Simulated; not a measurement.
# Spin waves in K₂MnF₄

K₂MnF₄, tetragonal, space group I4/mmm (No. 139); a = 4.155 Å and c = 13.205 Å. Magnons computed with PBEsol with a Hubbard term (U − J = 4.0 eV on Mn, a chosen value on which the result depends), from exchange couplings between the atomic moments.

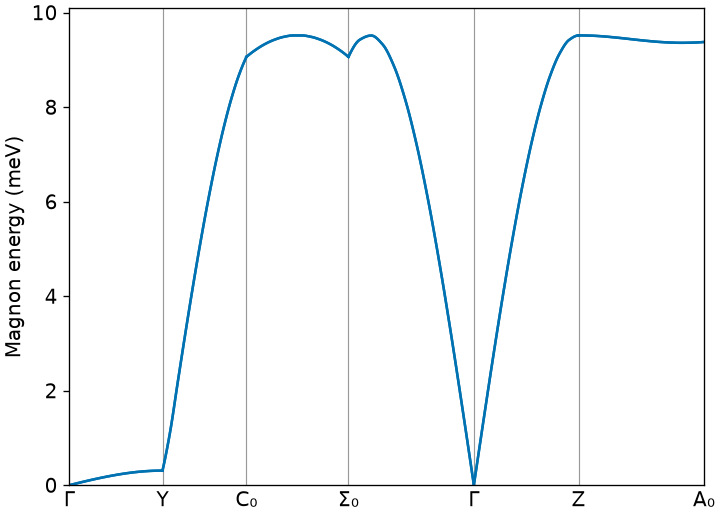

The order computed is antiferromagnetic, with moments of 4.16 μB on Mn. It is the lowest of the few orders that were tried for this material, which needn't be the order found in nature. Two branches, one for each magnetic atom of the cell and coinciding, reach up to 9.5 meV, at Z. From Γ towards Y the energy starts out roughly in proportion to the wavevector, as it should in an antiferromagnet. The path runs in the Brillouin zone of the magnetic cell, which is smaller than that of the crystal. The calculation knows no magnetic anisotropy, which would open a small gap at Γ.

The run says nothing on whether this crystal structure is the stable one.

The run (SCF, exchange couplings and bands, from a saved state, PBEsol+U, spin-polarised, K2MnF4, 14 atoms, k-mesh 10×10×5, cutoff 420 eV) took 32 min on 8 threads of Arm Neoverse V2, shared host. The earlier runs whose files it reads are not counted.
